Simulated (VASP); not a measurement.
# ZrO2: O into a neighbouring O vacancy

Wanted: the minimum-energy path in ZrO2 for this move: O into a neighbouring O vacancy. The start is a computed cell from the Materials Project.

Program: VASP 6.6.1. Level of theory: PBEsol; plane waves and PAW (Zr_sv, O). Results are calculated unless marked as measured.

## Step 1: The host crystal

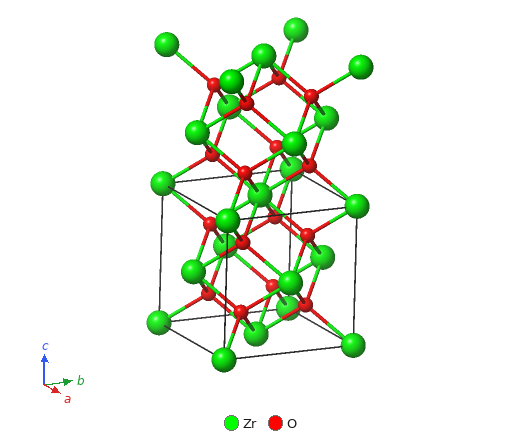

The cell as given, slightly off an axis (zirconium green, oxygen red). 1×1×2 cells are drawn. This picture shows the conventional cell, with its axes. Some periodic images of atoms are drawn too.

## Step 2: Relax the host

The later steps need the crystal at this functional's own lattice; a raised cutoff keeps the stress reliable while the cell changes.

INCAR

```
SYSTEM = ZrO2
PREC = Accurate
ENCUT = 520
EDIFF = 1E-06
NELM = 120
ISMEAR = 0
SIGMA = 0.1
LREAL = .FALSE.
ALGO = Normal
GGA = PS
NBANDS = 18
LASPH = .TRUE.
LORBIT = 11
LWAVE = .FALSE.
LCHARG = .FALSE.
KPAR = 6
IBRION = 2
NSW = 40
ISIF = 3
EDIFFG = -0.02
POTIM = 0.4
```

POSCAR

```
ZrO2
1.0
    0.0000000000      2.5450727058      2.5450727058
    2.5450727058      0.0000000000      2.5450727058
    2.5450727058      2.5450727058      0.0000000000
Zr O
1 2
Direct
    0.0000000000      0.0000000000      0.0000000000
    0.7500000000      0.7500000000      0.7500000000
    0.2500000000      0.2500000000      0.2500000000
```

KPOINTS

```
Automatic mesh
0
Gamma
6 6 6
0 0 0
```

The projector-augmented-wave data sets are Zr_sv and O (PBE family, release 64).

Run with:

```console
> mpirun -np 6 vasp_std
```

Log:

```text
[banner, memory and clock lines left out]
running    6 mpi-ranks, on    1 nodes
 distrk:  each k-point on    1 cores,    6 groups
 distr:  one band on    1 cores,    1 groups

 POSCAR found type information on POSCAR ZrO
 POSCAR found :  2 types and       3 ions
|                                                                             |
|           W    W    AA    RRRRR   N    N  II  N    N   GGGG   !!!           |
|           W    W   A  A   R    R  NN   N  II  NN   N  G    G  !!!           |
|           W    W  A    A  R    R  N N  N  II  N N  N  G       !!!           |
|           W WW W  AAAAAA  RRRRR   N  N N  II  N  N N  G  GGG   !            |
|           WW  WW  A    A  R   R   N   NN  II  N   NN  G    G                |
|           W    W  A    A  R    R  N    N  II  N    N   GGGG   !!!           |
|                                                                             |
|     For optimal performance we recommend to set                             |
|       NCORE = 2 up to number-of-cores-per-socket                            |
|     NCORE specifies how many cores store one orbital (NPAR=cpu/NCORE).      |
|     This setting can greatly improve the performance of VASP for DFT.       |
|     The default, NCORE=1 might be grossly inefficient on modern             |
|     multi-core architectures or massively parallel machines. Do your        |
|     Unfortunately you need to use the default for GW and RPA                |
|     calculations (for HF NCORE is supported but not extensively tested      |
|     yet).                                                                   |
|                                                                             |

|                                                                             |
|               ----> ADVICE to this user running VASP <----                  |
|                                                                             |
|     You enforced a specific xc type in the INCAR file but a different       |
|     [... a line on the potential file left out ...]
|     I HOPE YOU KNOW WHAT YOU ARE DOING!                                     |
|                                                                             |

 LDA part: xc-table for (Slater+PW92), standard interpolation
 POSCAR, INCAR and KPOINTS ok, starting setup
 FFT: planning ... GRIDC
 FFT: planning ... GRID_SOFT
 FFT: planning ... GRID
 WAVECAR not read
 entering main loop
       N       E                     dE             d eps       ncg     rms          rms(c)
DAV:   1     0.189096386579E+03    0.18910E+03   -0.14443E+04   576   0.137E+03
DAV:   2    -0.267246553368E+02   -0.21582E+03   -0.21124E+03   716   0.361E+02
DAV:   3    -0.354820451481E+02   -0.87574E+01   -0.87211E+01   816   0.701E+01
DAV:   4    -0.357768533411E+02   -0.29481E+00   -0.29466E+00   784   0.904E+00
DAV:   5    -0.357805918362E+02   -0.37385E-02   -0.37384E-02   728   0.106E+00    0.245E+01
DAV:   6    -0.300452576231E+02    0.57353E+01   -0.23275E+01   592   0.396E+01    0.908E+00
DAV:   7    -0.299704215218E+02    0.74836E-01   -0.12926E+00   808   0.808E+00    0.687E+00
DAV:   8    -0.299227050047E+02    0.47717E-01   -0.21265E-01   596   0.444E+00    0.675E-01
DAV:   9    -0.299200869871E+02    0.26180E-02   -0.21966E-02   730   0.108E+00    0.433E-01
DAV:  10    -0.299207491797E+02   -0.66219E-03   -0.41783E-03   612   0.662E-01    0.193E-01
DAV:  11    -0.299207564297E+02   -0.72501E-05   -0.12685E-03   590   0.335E-01    0.161E-01
DAV:  12    -0.299206765589E+02    0.79871E-04   -0.24251E-04   624   0.142E-01    0.805E-03
DAV:  13    -0.299206776469E+02   -0.10880E-05   -0.78847E-06   728   0.240E-02    0.924E-03
DAV:  14    -0.299206772848E+02    0.36206E-06   -0.23213E-06   476   0.122E-02
   1 F= -.29920677E+02 E0= -.29920677E+02  d E =-.299207E+02
 curvature:   0.00 expect dE= 0.000E+00 dE for cont linesearch  0.000E+00
 trial: gam= 0.00000 g(F)=  0.140E-47 g(S)=  0.187E-01 ort = 0.000E+00 (trialstep = 0.100E+01)
 search vector abs. value=  0.187E-01
 bond charge predicted
       N       E                     dE             d eps       ncg     rms          rms(c)
DAV:   1    -0.300279692137E+02   -0.10729E+00   -0.34056E+00   618   0.177E+01    0.385E+00
DAV:   2    -0.299369909366E+02    0.90978E-01   -0.28741E-01   652   0.438E+00    0.143E+00
DAV:   3    -0.299188854702E+02    0.18105E-01   -0.68879E-02   772   0.213E+00    0.299E-01
DAV:   4    -0.299192550035E+02   -0.36953E-03   -0.75638E-03   862   0.562E-01    0.295E-01
DAV:   5    -0.299201933129E+02   -0.93831E-03   -0.66292E-04   916   0.151E-01    0.145E-01
DAV:   6    -0.299207399301E+02   -0.54662E-03   -0.89574E-04   926   0.160E-01    0.166E-02
DAV:   7    -0.299207382918E+02    0.16382E-05   -0.86219E-06   614   0.219E-02    0.118E-02
DAV:   8    -0.299207421763E+02   -0.38844E-05   -0.28294E-06   534   0.178E-02    0.422E-03
DAV:   9    -0.299207419609E+02    0.21533E-06   -0.89381E-08   298   0.339E-03
   2 F= -.29920742E+02 E0= -.29920742E+02  d E =-.646761E-04
 trial-energy change:   -0.000065  1 .order    0.000095   -0.018662    0.018852
 step:   0.5039(harm=  0.4975)  dis= 0.00000  next Energy=   -29.925399 (dE=-0.472E-02)
 bond charge predicted
       N       E                     dE             d eps       ncg     rms          rms(c)
DAV:   1    -0.299512298502E+02   -0.30488E-01   -0.83264E-01   626   0.878E+00    0.188E+00
DAV:   2    -0.299297197436E+02    0.21510E-01   -0.73587E-02   674   0.222E+00    0.730E-01
DAV:   3    -0.299250607614E+02    0.46590E-02   -0.16191E-02   786   0.104E+00    0.143E-01
DAV:   4    -0.299250819417E+02   -0.21180E-04   -0.19605E-03   858   0.301E-01    0.141E-01
DAV:   5    -0.299252780302E+02   -0.19609E-03   -0.14509E-04   918   0.719E-02    0.744E-02
DAV:   6    -0.299254043241E+02   -0.12629E-03   -0.24298E-04   932   0.838E-02    0.840E-03
DAV:   7    -0.299254042528E+02    0.71331E-07   -0.27100E-06   570   0.120E-02
   3 F= -.29925404E+02 E0= -.29925404E+02  d E =-.472697E-02
 curvature:  -0.25 expect dE=-0.114E-06 dE for cont linesearch -0.114E-06
 trial: gam= 0.00000 g(F)=  0.325E-47 g(S)=  0.459E-06 ort =-0.926E-04 (trialstep = 0.901E+00)
 search vector abs. value=  0.460E-06
 reached required accuracy - stopping structural energy minimisation
```

Wall time 21 s (6 MPI ranks of Intel Xeon Platinum 8259CL at 2.50GHz (Skylake/Cascade Lake), shared host); peak memory 0.95 GiB.

The logs omit lines about the potential files and the build; timing stands in the text.

OUTCAR, selected parts (step 2):

```text
ion  position               nearest neighbor table
   1  0.000  0.000  0.000-   2 2.20   2 2.20   2 2.20   2 2.20   3 2.20   3 2.20   3 2.20   3 2.20

  LATTYP: Found a face centered cubic cell.
 ALAT       =     5.0901454116

 Subroutine GETGRP returns: Found 48 space group operations
 (whereof 48 operations were pure point group operations)

The static configuration has the point symmetry O_h .

 Found     16 irreducible k-points:

   k-points           NKPTS =     16   k-points in BZ     NKDIM =     16   number of bands    NBANDS=     18

   dimension x,y,z NGX =    28 NGY =   28 NGZ =   28
   dimension x,y,z NGXF=    56 NGYF=   56 NGZF=   56

   ENCUT  =  520.0 eV  38.22 Ry    6.18 a.u.   6.69  6.69  6.69*2*pi/ulx,y,z

   NELECT =      24.0000    total number of electrons

 k-points in reciprocal lattice and weights: Automatic mesh
   0.00000000  0.00000000  0.00000000       0.005
   0.16666667  0.00000000  0.00000000       0.037
   0.33333333  0.00000000  0.00000000       0.037
   0.50000000  0.00000000  0.00000000       0.019
   0.16666667  0.16666667  0.00000000       0.028
   0.33333333  0.16666667  0.00000000       0.111
   0.50000000  0.16666667  0.00000000       0.111
  -0.33333333  0.16666667  0.00000000       0.111
  -0.16666667  0.16666667  0.00000000       0.056
[...]
-0.33333333  0.33333333  0.16666667       0.111
  -0.33333333  0.50000000  0.16666667       0.056

 average (electrostatic) potential at core
       1 -75.3982       2 -66.3973       3 -66.3973

 E-fermi :   7.7998

 k-point     1 :       0.0000    0.0000    0.0000
  band No.  band energies     occupation
    ...
      8       1.8773      2.00000
      9       1.8773      2.00000
     10       6.6964      2.00000
     11       6.6964      2.00000
     12       6.6964      2.00000
     13      10.5588      0.00000
     14      10.5588      0.00000
     15      13.7128      0.00000
     16      16.8075      0.00000
     17      16.8075      0.00000
    ...

 k-point     2 :       0.1667    0.0000    0.0000
  band No.  band energies     occupation
    ...
      8       2.1413      2.00000
      9       2.6150      2.00000
     10       6.0812      2.00000
     11       6.2313      2.00000
     12       6.2313      2.00000
     13      11.0309      0.00000
     14      11.0309      0.00000
     15      14.3476      0.00000
     16      16.0782      0.00000
     17      16.4167      0.00000
    ...

 k-point     3 :       0.3333    0.0000    0.0000
  band No.  band energies     occupation
    ...
      8       2.6688      2.00000
      9       4.0130      2.00000
     10       5.1289      2.00000
     11       5.6766      2.00000
     12       5.6766      2.00000
     13      11.3666      0.00000
     14      11.3666      0.00000
     15      13.5878      0.00000
     16      15.9349      0.00000
     17      15.9349      0.00000
    ...

  Total        0.0034504      0.0034504      0.0034504     -0.0000000      0.0000000     -0.0000000
  in kB        0.1699567      0.1699567      0.1699567     -0.0000000      0.0000000     -0.0000000
  external PRESSURE =       0.1699567 kB  Pullay stress =       0.0000000 kB

  energy-cutoff  :      520.00
  volume of cell :       32.53
      direct lattice vectors                 reciprocal lattice vectors
    -0.000000000  2.533601246  2.533601246    -0.197347551  0.197347551  0.197347551
     2.533601246 -0.000000000  2.533601246     0.197347551 -0.197347551  0.197347551
     2.533601246  2.533601246  0.000000000     0.197347551  0.197347551 -0.197347551

 POSITION                                       TOTAL-FORCE (eV/Angst)
 -----------------------------------------------------------------------------------
      0.00000      0.00000      0.00000        -0.000000     -0.000000     -0.000000
      3.80040      3.80040      3.80040        -0.000000     -0.000000     -0.000000
      1.26680      1.26680      1.26680         0.000000      0.000000      0.000000
 -----------------------------------------------------------------------------------
    total drift:                                0.000000      0.000000      0.000000

  FREE ENERGIE OF THE ION-ELECTRON SYSTEM (eV)
  ---------------------------------------------------
  free  energy   TOTEN  =       -29.9254042528 eV

  energy  without entropy=      -29.9254042528  energy(sigma->0) =      -29.92540425

 reached required accuracy - stopping structural energy minimisation

 total charge
# of ion       s       p       d       tot
------------------------------------------
    1        2.174   6.054   1.337   9.564
    2        1.559   3.525   0.000   5.084
    3        1.559   3.525   0.000   5.084
--------------------------------------------------
tot          5.292  13.104   1.337  19.733

[... 3 further parts left out ...]
```

CONTCAR:

```
ZrO2
   1.00000000000000
    -0.0000000000000000    2.5336012458618478    2.5336012458618478
     2.5336012458618478   -0.0000000000000000    2.5336012458618478
     2.5336012458618478    2.5336012458618478    0.0000000000000000
  Zr              O
     1     2
Direct
     0.0000000000000000    0.0000000000000000    0.0000000000000000
     0.7500000000000000    0.7500000000000000    0.7500000000000000
     0.2500000000000000    0.2500000000000000    0.2500000000000000
```

The gap is read on the k-mesh alone, so it is an upper bound where the band edges lie off the mesh. The PAW data sets were made with PBE, which is usual practice but a small mismatch for other functionals. The run keeps the 48 symmetry operations of its start, so it cannot find a distortion of lower symmetry.

Step by step:

```csv
step,energy less that of the first step (eV),largest force (eV/Å),pressure (GPa),volume (Å³)
1,0.0000,0.0000,-3.38,32.97
2,-0.0001,0.0000,3.51,32.09
3,-0.0047,0.0000,0.02,32.53
```

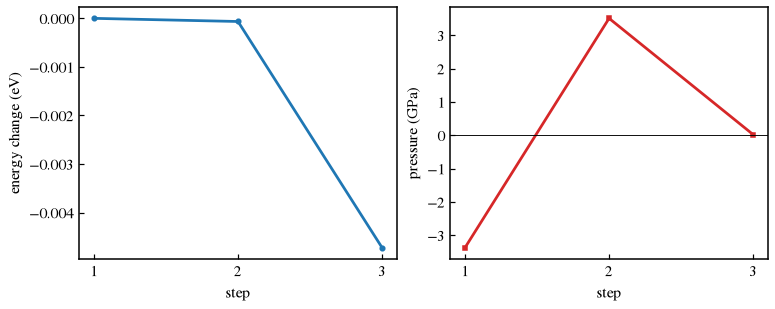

Energy and pressure along the relaxation.

```csv
"conventional cell, symmetrised",before,after,change
a (Å),5.090,5.067,-0.5 %
b (Å),5.090,5.067,-0.5 %
c (Å),5.090,5.067,-0.5 %
volume (Å³/atom),10.99,10.84,-1.3 %
```

Final coordinates:

```xyz
3
Lattice="0.0000 2.5336 2.5336 2.5336 0.0000 2.5336 2.5336 2.5336 0.0000" Properties=species:S:1:pos:R:3 pbc="T T T"
Zr    0.0000    0.0000    0.0000
O     3.8004    3.8004    3.8004
O     1.2668    1.2668    1.2668
```

A gap read on the k-mesh alone can miss the band edges.

This step gave:

* electronic cycles: 30
* electrons: 24
* free energy (TOTEN): -29.93 eV
* Fermi energy: 7.800 eV
* metallic: no
* gap on the k-mesh: 3.317 eV
* least direct gap on the k-mesh: 3.752 eV

The run ended after 3 ionic steps, 0.005 eV below its first step, once forces and stress met EDIFFG = -0.02.

(Part 1 of 7 ends here.)

[Lines on the potential files, build, host, timing and source positions are cut from VASP's logs without a mark.]

[Logs are printed without paths, hosts, clocks, repeated set-up lines and the standing remarks that a program may print on its own settings, such as how far it seeks lower states.]

[Hosts, paths, dates, database ids (printed as entryN), source tags and the programs' standing remarks are cut or masked in the printed files.]

[Runs that stopped without an error message from VASP are left out.]
